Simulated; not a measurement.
# A wrong correction and its price: O_Br in Na₃BrO

O on a Br site (O_Br) in Na₃BrO (Pm3̄m), in a supercell of 60 atoms. The total energies were computed with PBEsol. The same total energies are turned into formation energies twice: with the image charges screened by the host's static dielectric constant, and with no screening of the image charge.

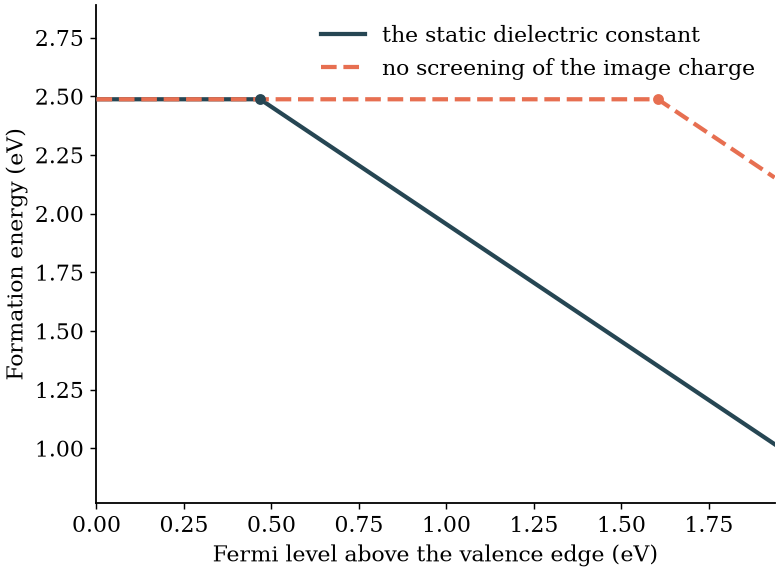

| charge state | static dielectric constant (eV) | no screening of the image charge (eV) | difference (eV) |
| --- | --- | --- | --- |
| 0 | 2.49 | 2.49 | 0.00 |
| −1 | 2.96 | 4.09 | 1.14 |

The image correction then takes the full Coulomb energy of point charges in vacuum; the state −1 shifts up by 1.14 eV, while the neutral one stays. ε(0/−1) moves from 0.47 to 1.60 eV above the valence edge. Energies are for the Fermi level at the valence edge, with pure elements as references.

Measured cost of this study's runs, whether or not they are used above, all on 4 threads of Arm Neoverse V2, shared host:

| run | level | formula | atoms | charge | k-mesh | cutoff | runs | wall time |
| --- | --- | --- | --- | --- | --- | --- | --- | --- |
| relaxation of atoms | PBEsol | Na36Br11O13 | 60 | -1 | 1×1×1 | 420 eV | 1 | 1.9 min |
| relaxation of atoms | PBEsol, spin-polarised | Na36Br11O13 | 60 | 0 | 1×1×1 | 420 eV | 1 | 10 min |
| SCF | PBEsol | Na3BrO | 15 | 0 | 1×2×2 | 420 eV | 1 | 2.2 s |
| SCF and bands | PBEsol | Na3BrO | 5 | 0 | 6×6×6 | 420 eV | 2 | 1.6 to 1.7 s each |
| SCF, from a saved state | PBEsol | Na36Br11O13 | 60 | -1 | 2×2×2 | 420 eV | 1 | 85 s |
| SCF, from a saved state | PBEsol, spin-polarised | Na36Br11O13 | 60 | 0 | 2×2×2 | 420 eV | 1 | 5.3 min |
| SCF and fields at the nuclei, from a saved state | PBEsol, spin-polarised | Na36Br11O13 | 60 | 0 | 2×2×2 | 420 eV | 1 | 4.5 min |
| SCF | PBEsol | Na3BrO | 15 | 0 | 2×4×4 | 420 eV | 1 | 3.8 s |
| place-levels (post-processing) | PBEsol | Na36Br11O13 | 60 | 0 | – | – | 1 | 0.18 s |
| place-levels (post-processing) (altered settings) | PBEsol | Na36Br11O13 | 60 | 0 | – | – | 1 | 0.2 s |

Each time is that of one step. Some steps read the files of earlier runs, which need not all be listed here.
